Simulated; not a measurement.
# ScAg₄: valence photoemission at five photon energies

ScAg₄ in the tetragonal space group I4/m; a = 6.574 Å and c = 4.069 Å. Calculated with the LDA functional (a plane-wave cutoff of 420 eV and 10 × 10 × 10 k-points); the density of states was taken on 14 × 14 × 14 k-points. Each shell's density of states is weighted with its atomic cross section and broadened (Gaussian of 0.35 eV, Lorentzian of 0.2 eV growing by 0.08 eV per eV of depth).

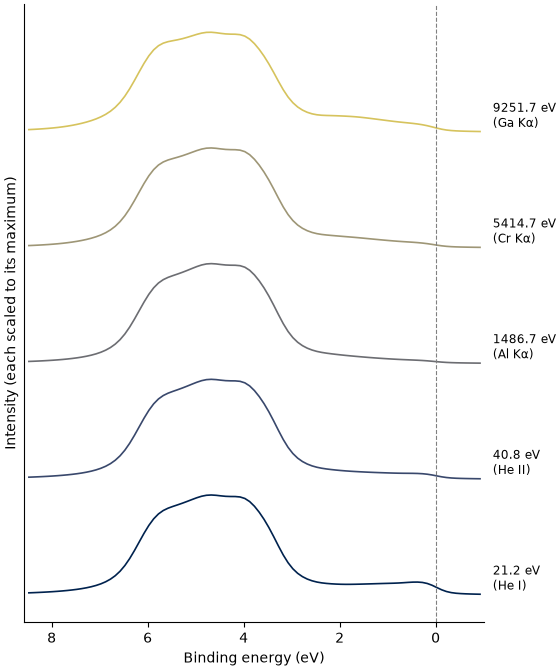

Shares of the plotted intensity:

| photon energy | Ag 4d (%) | Ag 5s (%) | Sc 3d (%) |
| --- | --- | --- | --- |
| 21.2 eV (He I) | 92 | 0 | 8 |
| 40.8 eV (He II) | 97 | 0 | 3 |
| 1486.7 eV (Al Kα) | 98 | 1 | 0 |
| 5414.7 eV (Cr Kα) | 92 | 7 | 0 |
| 9251.7 eV (Ga Kα) | 85 | 14 | 0 |

The strongest peak in the plot stays near 4.7 eV at every photon energy. Ag 5s gives 0 % of the plotted intensity at 21.2 eV and 14 % at 9251.7 eV.

Measured spectra hold satellites and a background too, and their peaks are shifted by self-energy effects. LDA puts filled localised shells such as Ag 4d too close to the Fermi level.

The run (SCF, states at listed k-points, bands and DOS, LDA, ScAg4, 5 atoms, k-mesh 10×10×10, cutoff 420 eV, dense mesh 14×14×14) took 8.3 s on 4 threads of AMD EPYC 9R45 (Zen 5), shared host.
